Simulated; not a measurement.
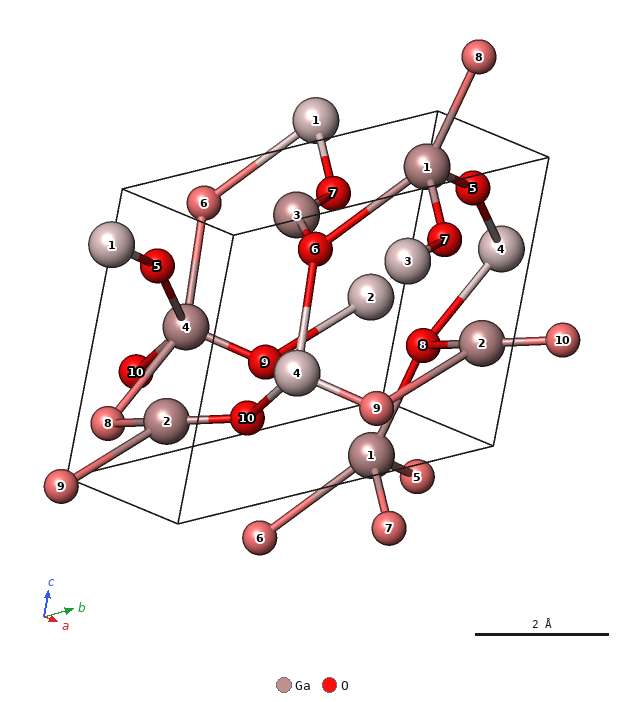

Figure 1. The input geometry (ball-and-stick view of the cell of the calculation, set on other vectors, seen slightly off an axis; neighbours outside the cell are drawn fainter; atoms are numbered from 1 in the order of the input). An atom can appear more than once, as a periodic image.

**Run report: Ga₂O₃, single-point calculation**

Ga₂O₃ (10 atoms in the cell), computed with DFT PBE, scalar-relativistic, plane waves, PAW, no spin polarisation.

The structure derives from an entry of the Crystallography Open Database. It belongs to a series of runs on one base structure; here: all O atoms moved 0.8 A in one direction. Figures and captions count atoms from 1; the log counts them from 0 in places.

**The input**
```yaml
crystal:
  lattice:
    - [2.5287245556, 1.4599598028, 4.5410352158]
    - [-2.5287245556, 1.4599598028, 4.5410352158]
    - [0.0, -2.9199196058, 4.5410352157]
  atoms:
    - { symbol: Ga, position: [0.3344983586, 0.2659501207, 0.3850574933] }
    - { symbol: Ga, position: [0.1227608512, 0.0542126133, 0.1733199859] }
    - { symbol: Ga, position: [0.6227608512, 0.5542126133, 0.6733199859] }
    - { symbol: Ga, position: [0.8344983586, 0.7659501207, 0.8850574933] }
    - { symbol: O, position: [0.5674202634, 1.0067724221, 0.2305408403] }
    - { symbol: O, position: [0.2642469301, 0.6131190887, 0.927367507] }
    - { symbol: O, position: [0.9610735968, 0.3099457554, 0.5337141736] }
    - { symbol: O, position: [0.4610735968, 0.1131190887, 0.7305408403] }
    - { symbol: O, position: [0.7642469301, 0.5067724221, 0.0337141736] }
    - { symbol: O, position: [0.0674202634, 0.8099457554, 0.427367507] }
basis:
  ecutwfc: 420
kpoints:
  mp_grid: { grid: [6, 6, 6] }
hamiltonian:
  xc: pbe
scf:
  occupations: { method: gaussian, width: 0.05 }
output:
  forces: true
  stress: true
  eigenvalues: true
```

Run on 2 threads of Intel Xeon (Sapphire Rapids), 192 GiB of memory available, shared host.

Run as:
```bash
dft run input.yaml --threads 2 --pin off --max-ram 5120MiB --backend cpu --events-out ev --progress --plain --runs-dir out
```

**What the program printed**
```
Engine: dft, x86_64-unknown-linux-gnu
Pseudopotentials: kind: paw
Pseudopotential: Ga, paw, valence charge 13, recommended cutoff 420 eV (normal), Ga.paw
Pseudopotential: O, paw, valence charge 6, recommended cutoff 420 eV (normal), O.paw
Functional definition: PBE
  parameter kappa = 0.804
  parameter beta = 0.06672455060314922
  exchange = pbe_x(kappa = kappa, mu = beta*pi^2/3)
  correlation = pbe_c(beta = beta)
Crystal: 10 atoms, lattice volume = 100.589 Å³
Basis set: ecut = 420 eV, 1929 PW (Γ), exchange–correlation on 80×80×80 points (8 copies of the dense FFT grid, shifted against one another)
Bands: 54, of which v1, the nominal top of the filled ones, is band 44 counted from 1 (43 counted from 0)
Symmetry: 1 space group operations
Space group: P1 (ITA 1), of the structure as read, at distance tolerance 4.7e-5 Å
k-points: 112 of 216 (time reversal used)
Non-local potential: Ga, projectors of the file, l = 0: 2, l = 1: 2, l = 2: 3, l = 3: 1
Non-local potential: O, projectors of the file, l = 0: 2, l = 1: 2, l = 2: 1
PAW form: soft (Blöchl's): semilocal exchange-correlation on the pseudo side does not see the compensation charge
PAW one-centre angular grid: Ga, 590 points (default); XC on 64 Gauss nodes
PAW one-centre angular grid: O, 110 points (default); XC on 64 Gauss nodes
Initial density: superposition of atomic densities (neutral atoms: chi_scale 0, normalization atom), corrected by the library's trained network
Initial wavefunctions: pseudopotential atomic-orbital guess
Functional: x = pbe(κ = 0.804, μ = 0.2195149727645171), c = pbe(β = 0.06672455060314922)
SCF iter   1: F=—  HF=-18518.915186 eV  |F-HF|=—  |Δ(HF+E_count)|=         —  Δρ=9.76e-3  dr2=4.94e-2  ethr=1.77e-3  ⟨swp⟩=5.9  Hψ=25896  notcnv=0  defer=13
preconditioner: auto → Resta (q_TF=auto, 2.668 Å⁻¹)  ε∞=4.7  [insulator: Δε(μ)=2.231 eV  Ē_g=17.944 eV  σ=0.050 eV  W_gap=1.00  n_scr=26 (ndim 8)  ℏωp=34.7 eV  f_vac=0.007  D(μ)=0.00/eV (n_scr^D=0)  ε∞_Penn≈4.7]
SCF iter   2: F=—  HF=-18518.909187 eV  |F-HF|=—  |Δ(HF+E_count)|=   6.00e-3  Δρ=4.35e-3  dr2=1.12e-2  ethr=5.61e-5  ⟨swp⟩=2.0  Hψ=12625  notcnv=0  defer=444
SCF iter   3: F=—  HF=-18518.909046 eV  |F-HF|=—  |Δ(HF+E_count)|=   1.42e-4  Δρ=1.27e-3  dr2=1.66e-3  ethr=1.27e-5  ⟨swp⟩=2.0  Hψ=10672  notcnv=0  defer=332
automatic band count: iteration 3 solves 53 bands in place of 54: the levels show a gap, and the empty bands left out lie too high to hold charge; the band table lists the bands solved (type scf.n_extra_bands for more)
SCF iter   4: F=—  HF=-18518.908467 eV  |F-HF|=—  |Δ(HF+E_count)|=   5.79e-4  Δρ=4.38e-4  dr2=2.80e-4  ethr=1.89e-6  ⟨swp⟩=2.0  Hψ=10262  notcnv=0  defer=332
SCF iter   5: F=—  HF=-18518.908395 eV  |F-HF|=—  |Δ(HF+E_count)|=   7.21e-5  Δρ=1.51e-4  dr2=3.47e-5  ethr=3.18e-7  ⟨swp⟩=2.2  Hψ=10314  notcnv=0  defer=332
SCF iter   6: F=—  HF=-18518.908397 eV  |F-HF|=—  |Δ(HF+E_count)|=   2.21e-6  Δρ=4.40e-5  dr2=2.01e-6  ethr=3.94e-8  ⟨swp⟩=2.0  Hψ=10509  notcnv=0  defer=332
SCF iter   7: F=—  HF=-18518.908397 eV  |F-HF|=—  |Δ(HF+E_count)|=   7.59e-8  Δρ=2.58e-5  dr2=4.69e-7  ethr=2.28e-9  ⟨swp⟩=2.0  Hψ=10471  notcnv=0  defer=332
SCF iter   8: F=-18518.908397 eV  HF=-18518.908397 eV  |F-HF|=8.40e-9  |Δ(HF+E_count)|=   5.10e-7  Δρ=7.57e-6  dr2=5.91e-8  ethr=1.14e-10  ⟨swp⟩=7.5  Hψ=29656  notcnv=0
SCF 1 converged in 8 iterations: F = -18518.908397 eV  dr2 = 5.91e-8
  greatest PAW one-centre occupation: 0.998 electrons in one spin orbital (limit 2), on the Ga atom at site 1 (counted from 0), in its partial waves of l = 2
SCF converged after 8 iterations
Free energy (F): -18518.908397 eV
Harris-Foulkes:  -18518.908397 eV  (|F-HF|=8.40e-9)
Internal energy: -18518.908397 eV  (E = F + TS)
E sigma→0 (E₀):  -18518.908397 eV
Fermi energy:    10.131459 eV
--- Per-component energies (eV) ---
  E_band       = -79.793910
  E_kinetic    = 1550.955557
  E_local      = -9302.226714  (includes V_loc(G=0)·N_el)
  E_nonlocal   = 2027.346988
  E_hartree    = 4169.427141
  E_xc         = -725.492782
  E_vxc        = -805.560239  (∫ρ·V_xc dr)
  E_paw        = -8926.166941  (= ΣΔE_a)
  E_vpaw       = -1889.175570  (= ΣTr[D̂ρ^β])
  E_aug_tail   = 0.015074  (compensation charges beyond the density's cutoff)
  E_ewald      = -7312.766720
  E_smearing   = -0.000000  (= −TS)
  E_closure    = 0.000000  (closes the sum)
  Σ components = -18518.908397   (vs F -18518.908397, Δ=0.00e0)
--- Forces (eV/Å), atoms counted from 1 ---
  atom   1  Ga    -4.65449643     1.29163899     9.99414984
  atom   2  Ga   -17.54956606    45.02506092     6.73318399
  atom   3  Ga    -2.73886459     2.46352549     1.17643850
  atom   4  Ga   -15.50582198    29.55205664    27.33628065
  atom   5  O     10.37205650     2.42849237    -6.57737180
  atom   6  O     -5.07651869    -4.64768992    -0.87723560
  atom   7  O      1.84641603    -1.81353835    -4.36682033
  atom   8  O     -1.01467502    -1.36818756     0.49529459
  atom   9  O     16.63482849   -30.05425024   -26.53499478
  atom  10  O     17.68671638   -42.87725439    -7.37892439
  max |Σ_I F_I| component: 1.46e-4 eV/Å
--- Stress (GPa, compression-positive) ---
       75.174898     -28.659571     -34.677837
      -28.659568     146.138832      57.151015
      -34.677838      57.151015      58.145798
  P = ⅓ Tr σ = 93.1532 GPa (931.532 kbar)
--- Band table (eV; the first three rows and the last of 112) ---
  k-point 0: bands = ["-12.4981", "-11.8686", "-10.8090", "-9.4575", "-8.9315", "-7.9867", "-5.5167", "-5.4230", "-4.9639", "-4.9256", "-4.8703", "-4.7417", "-4.6613", "-4.5554", "-4.5026", "-4.4523", "-4.4225", "-4.2321", "-4.1402", "-3.9300", "-3.8676", "-3.7477", "-3.5640", "-3.2670", "-3.0695", "-2.8020", "1.9025", "2.4838", "3.1480", "3.7996", "4.0240", "4.7189", "5.0530", "5.3564", "5.8970", "6.8836", "7.2307", "7.3850", "8.0044", "8.0185", "8.2121", "8.4140", "8.5702", "9.0157", "11.2472", "14.7279", "15.0195", "16.3789", "17.1847", "18.5353", "18.8369", "19.4973", "19.6157"]
  k-point 1: bands = ["-12.4649", "-11.8822", "-10.7859", "-9.4688", "-8.9630", "-8.0006", "-5.5206", "-5.4423", "-4.9562", "-4.9065", "-4.8735", "-4.7394", "-4.6654", "-4.5574", "-4.5083", "-4.4554", "-4.4281", "-4.2467", "-4.1340", "-3.9332", "-3.8769", "-3.7398", "-3.5556", "-3.2485", "-3.1955", "-2.7978", "1.8965", "2.5364", "3.2081", "3.6792", "4.0954", "5.0444", "5.1600", "5.8480", "6.1813", "6.7525", "6.9631", "7.3012", "7.5333", "7.9025", "8.0988", "8.2286", "8.4871", "8.9544", "11.9951", "14.7277", "15.0793", "16.1075", "16.8559", "18.3158", "18.7828", "19.2676", "19.9112"]
  k-point 2: bands = ["-12.3933", "-11.9140", "-10.7335", "-9.4995", "-9.0239", "-8.0304", "-5.5294", "-5.4713", "-4.9369", "-4.8817", "-4.8782", "-4.7361", "-4.6715", "-4.5747", "-4.5084", "-4.4602", "-4.4356", "-4.2568", "-4.1249", "-3.9501", "-3.8934", "-3.7507", "-3.5308", "-3.4210", "-3.1811", "-2.8355", "1.8832", "2.7961", "3.2293", "3.7894", "4.2874", "5.3594", "5.7155", "6.1572", "6.3670", "6.4601", "6.6737", "6.9789", "7.4080", "7.7026", "7.9110", "7.9959", "8.3470", "8.8286", "13.2938", "14.5906", "15.0109", "15.5074", "16.5754", "17.8073", "18.5330", "19.0966", "20.1022"]
  k-point 111: bands = ["-12.4302", "-11.8457", "-10.8819", "-9.4291", "-8.9225", "-8.0732", "-5.5151", "-5.4262", "-4.9501", "-4.9093", "-4.8810", "-4.7039", "-4.6812", "-4.6361", "-4.4666", "-4.4604", "-4.4180", "-4.2305", "-4.1324", "-4.0136", "-3.9081", "-3.8730", "-3.5069", "-3.3865", "-3.1123", "-2.8704", "2.2423", "2.7300", "4.1865", "4.3140", "4.5193", "4.9765", "5.0644", "5.3237", "6.1721", "6.2040", "6.6681", "6.7809", "7.2885", "7.4235", "7.9545", "8.1659", "8.4897", "8.5407", "13.7581", "14.0649", "15.5164", "15.6877", "16.7503", "16.8659", "19.0276", "19.2359", "20.2630"]
```

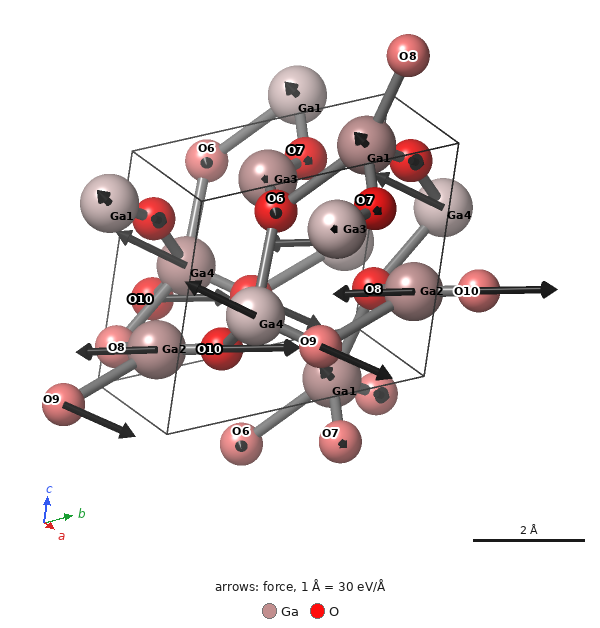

Figure 2. Forces on the atoms as black arrows (ball-and-stick view of the cell of the calculation, set on other vectors, seen slightly off an axis; neighbours outside the cell are drawn fainter; atoms are numbered from 1 in the order of the input); the smallest are left out. The largest act on Ga2 (48.79 eV/Å); O10 (46.97 eV/Å); O9 (43.41 eV/Å); Ga4 (43.14 eV/Å). The geometry is not a stationary point of this energy.

**Key numbers**

- outcome: converged
- space group (tolerance 0.01 Å): P1 (1)
- electrons treated: 88
- free energy: −18518.9084 eV
- Fermi energy: 10.131 eV
- gap on the k-point mesh: 2.23 eV
- pressure: 93.15 GPa
- largest force (length of the vector): 48.791 eV/Å
- wall time: 32 s (CPU time 61 s)
- peak memory: 0.71 GiB
